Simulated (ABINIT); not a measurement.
## TaRu: single-point calculation (part 1 of 2)

TaRu (Pm-3m, 2 atoms in the cell), computed with Kohn-Sham DFT of a periodic cell, LDA, PseudoDojo NC SR LDA v0.4.1 standard, no spin polarisation (ABINIT 10.8.3).

The structure derives from an entry of the Crystallography Open Database.

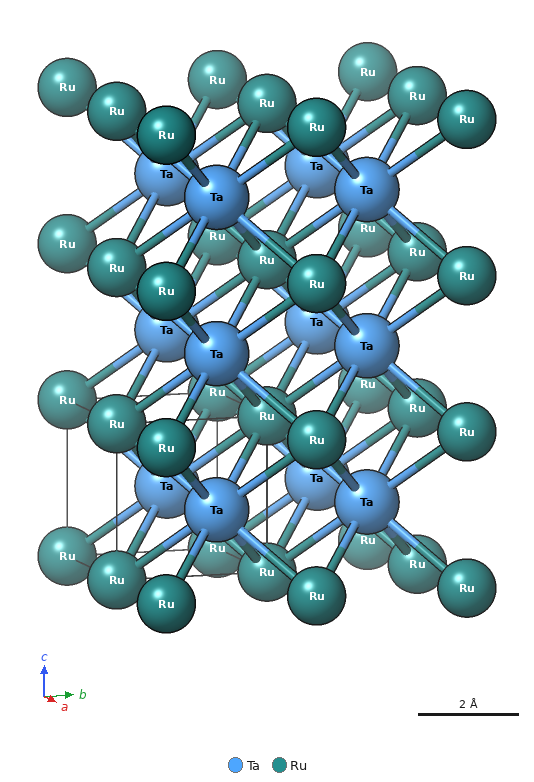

*The input geometry (ball-and-stick view of the cell of the calculation, repeated 2 × 2 × 3, seen slightly off an axis). An atom can appear more than once, as a periodic image.*

Near neighbours in the periodic cell (some may lie outside the picture): Ta has 8 Ru at 2.76 Å; Ru has 8 Ta at 2.76 Å.

The input:
```
# Pseudopotentials
pp_dirpath "./"
pseudos "Ta.upf, Ru.upf"

# Structure
acell 6.0225571592 6.0225571592 6.0225571592
rprim
     1.0000000000     0.0000000000     0.0000000000
     0.0000000000     1.0000000000     0.0000000000
     0.0000000000     0.0000000000     1.0000000000
ntypat 2
znucl 73 44
natom 2
typat 1 2
xred
     0.5000000000     0.5000000000     0.5000000000
     0.0000000000     0.0000000000     0.0000000000

# Plane-wave basis
ecut 952.398519 eV

# k points
kptopt 1
ngkpt 6 6 6
nshiftk 1
shiftk 0.0 0.0 0.0

# Exchange and correlation
ixc 7

# Bands and occupations
nband 19
occopt 3
tsmear 0.05 eV

# SCF cycle
nstep 100
tolvrs 1.0e-10

# Output
iomode 3
prtwf 0
prteig 0
prtebands 0
enunit 1
prtvol 2
prtden 1
prtvha 1
prtvclmb 1
prtpot 1
prtelf 1
```

Run on 1 thread of Arm Neoverse V1, 24 GiB of memory available, shared host.

Run as:
```bash
abinit run.abi > log 2>&1
```

What the program printed:
```
.Version 10.8.3 of ABINIT
 Symmetries : space group Pm -3 m (#221); Bravais cP (primitive cubic)
================================================================================
 Values of the parameters that define the memory need of the present run
     intxc =       0    ionmov =       0      iscf =       7    lmnmax =       8
     lnmax =       8     mgfft =      36  mpssoang =       4    mqgrid =    3001
     natom =       2  nloc_mem =       1    nspden =       1   nspinor =       1
    nsppol =       1      nsym =      48    n1xccc =    2501    ntypat =       2
    occopt =       3   xclevel =       1
       mpw =        2192          nfft =       46656          nkpt =          20
================================================================================
================================================================================

--------------------------------------------------------------------------------
------------- Echo of variables that govern the present computation ------------
--------------------------------------------------------------------------------
 -outvars: echo values of preprocessed input variables --------
            acell      6.0225571592E+00  6.0225571592E+00  6.0225571592E+00 Bohr
              amu      1.80947900E+02  1.01070000E+02
             ecut      3.50000000E+01 Hartree
           enunit           1
              ixc           7
         kptrlatt        6    0    0      0    6    0      0    0    6
          kptrlen      3.61353430E+01
            natom           2
            nband          19
            ngfft          36      36      36
             nkpt          20
            nstep         100
             nsym          48
           ntypat           2
           occopt           3
        prtebands           0
           prteig           0
           prtelf           1
           prtpot           1
         prtvclmb           1
           prtvha           1
           prtvol           2
            prtwf           0
          spgroup         221
           tolvrs      1.00000000E-10
           tsmear      1.83746611E-03 Hartree
            typat      1  2
           xangst      1.5934999989E+00  1.5934999989E+00  1.5934999989E+00
                       0.0000000000E+00  0.0000000000E+00  0.0000000000E+00
            xcart      3.0112785796E+00  3.0112785796E+00  3.0112785796E+00
                       0.0000000000E+00  0.0000000000E+00  0.0000000000E+00
             xred      5.0000000000E-01  5.0000000000E-01  5.0000000000E-01
                       0.0000000000E+00  0.0000000000E+00  0.0000000000E+00
            znucl       73.00000   44.00000

================================================================================

 chkinp: Checking input parameters for consistency.

================================================================================
== DATASET  1 ==================================================================

--- !DatasetInfo
iteration_state: {dtset: 1, }
dimensions: {natom: 2, nkpt: 20, mband: 19, nsppol: 1, nspinor: 1, nspden: 1, mpw: 2192, }
cutoff_energies: {ecut:  35.0, pawecutdg:  -1.0, }
electrons: {nelect:   2.90000000E+01, charge:   0.00000000E+00, occopt:   3.00000000E+00, tsmear:   1.83746611E-03, }
meta: {optdriver: 0, ionmov: 0, optcell: 0, iscf: 7, paral_kgb: 0, }
...

 Exchange-correlation functional for the present dataset will be:
  LDA: Perdew-Wang 92 LSD fit to Ceperley-Alder data - ixc=7
  J.P.Perdew and Y.Wang, PRB 45, 13244 (1992)

 Real(R)+Recip(G) space primitive vectors, cartesian coordinates (Bohr,Bohr^-1):
 R(1)=  6.0225572  0.0000000  0.0000000  G(1)=  0.1660424  0.0000000  0.0000000
 R(2)=  0.0000000  6.0225572  0.0000000  G(2)=  0.0000000  0.1660424  0.0000000
 R(3)=  0.0000000  0.0000000  6.0225572  G(3)=  0.0000000  0.0000000  0.1660424
 Unit cell volume ucvol=  2.1844534E+02 bohr^3
 Angles (23,13,12)=  9.00000000E+01  9.00000000E+01  9.00000000E+01 degrees

 getcut: wavevector=  0.0000  0.0000  0.0000  ngfft=  36  36  36
         ecut(hartree)=     35.000   => boxcut(ratio)=   2.24451

 getcut : COMMENT -
  Note that boxcut > 2.2 ; recall that boxcut=Gcut(box)/Gcut(sphere) = 2
  is sufficient for exact treatment of convolution.
  Such a large boxcut is a waste : you could raise ecut
  e.g. ecut=   44.081148 Hartrees makes boxcut=2

--- Pseudopotential description ------------------------------------------------
- pspini: atom type   1  psp file is ./Ta.upf
12 -1012 3 -1 1432                            pspcod,pspxc,lmax,lloc,mmax
     nproj     2     2     2     2

- pspini: atom type   2  psp file is ./Ru.upf
12 -1012 2 -1 1548                            pspcod,pspxc,lmax,lloc,mmax
     nproj     2     2     2     0

   1.21677768E+03                                ecore*ucvol(ha*bohr**3)
--------------------------------------------------------------------------------

================================================================================

--- !BeginCycle
iteration_state: {dtset: 1, }
solver: {iscf: 7, nstep: 100, nline: 4, wfoptalg: 0, }
tolerances: {tolvrs: 1.00E-10, }
...

     iter   Etot(hartree)      deltaE(h)  residm     vres2
 ETOT  1  -166.03009671424    -1.660E+02 1.779E-01 7.959E+02
 ETOT  2  -164.66989282560     1.360E+00 9.274E-02 7.906E+03
 ETOT  3  -166.26663832787    -1.597E+00 6.838E-03 2.020E+02
 ETOT  4  -166.29563016160    -2.899E-02 3.929E-03 7.490E+01
 ETOT  5  -166.31082856927    -1.520E-02 6.576E-04 5.982E-01
 ETOT  6  -166.31093036760    -1.018E-04 4.769E-04 2.785E-02
 ETOT  7  -166.31093615484    -5.787E-06 3.172E-04 2.547E-04
 ETOT  8  -166.31093620742    -5.258E-08 4.030E-04 6.891E-06
 ETOT  9  -166.31093620869    -1.270E-09 2.639E-04 8.909E-07
 ETOT 10  -166.31093620888    -1.940E-10 4.172E-04 1.381E-09
 ETOT 11  -166.31093620888    -5.315E-12 2.699E-04 7.140E-12

 At SCF step   11       vres2   =  7.14E-12 < tolvrs=  1.00E-10 =>converged.

 Compute ELF
--------------------------------------------------------------------------------

 Compute kinetic energy density

 Compute gradient of the electron density
 Electron Localization Function (ELF) [min:0;max:1]
)     Maximum=    8.3715E-01  at reduced coord.    0.5833    0.6111    0.6111
)     Minimum=    1.6762E-07  at reduced coord.    0.0000    0.0000    0.0000
   Integrated=    7.8231E+01

--------------------------------------------------------------------------------
 End of ELF section

 Cartesian components of stress tensor (hartree/bohr^3)
  sigma(1 1)=  6.29092564E-04  sigma(3 2)=  0.00000000E+00
  sigma(2 2)=  6.29092564E-04  sigma(3 1)=  0.00000000E+00
  sigma(3 3)=  6.29092564E-04  sigma(2 1)=  0.00000000E+00

--- !ResultsGS
iteration_state: {dtset: 1, }
comment   : Summary of ground state results
lattice_vectors:
- [  6.0225572,   0.0000000,   0.0000000, ]
- [  0.0000000,   6.0225572,   0.0000000, ]
- [  0.0000000,   0.0000000,   6.0225572, ]
lattice_lengths: [   6.02256,    6.02256,    6.02256, ]
lattice_angles: [ 90.000,  90.000,  90.000, ] # degrees, (23, 13, 12)
lattice_volume:   2.1844534E+02
convergence: {deltae: -5.315E-12, res2:  7.140E-12, residm:  2.699E-04, diffor: null, }
etotal    :  -1.66310936E+02
entropy   :   0.00000000E+00
fermie    :   5.66412061E-01
cartesian_stress_tensor: # hartree/bohr^3
- [  6.29092564E-04,   0.00000000E+00,   0.00000000E+00, ]
- [  0.00000000E+00,   6.29092564E-04,   0.00000000E+00, ]
- [  0.00000000E+00,   0.00000000E+00,   6.29092564E-04, ]
pressure_GPa:  -1.8509E+01
xred      :
- [  5.0000E-01,   5.0000E-01,   5.0000E-01, Ta]
- [  0.0000E+00,   0.0000E+00,   0.0000E+00, Ru]
cartesian_forces: # hartree/bohr
- [ -0.00000000E+00,  -0.00000000E+00,  -0.00000000E+00, ]
- [ -0.00000000E+00,  -0.00000000E+00,  -0.00000000E+00, ]
force_length_stats: {min:   0.00000000E+00, max:   0.00000000E+00, mean:   0.00000000E+00, }
...

 Integrated electronic density in atomic spheres:
 ------------------------------------------------
 Atom  Sphere_radius  Integrated_density
    1        2.00000          9.17758242
    2        2.00000         12.89006146
================================================================================

 ----iterations are completed or convergence reached----
```
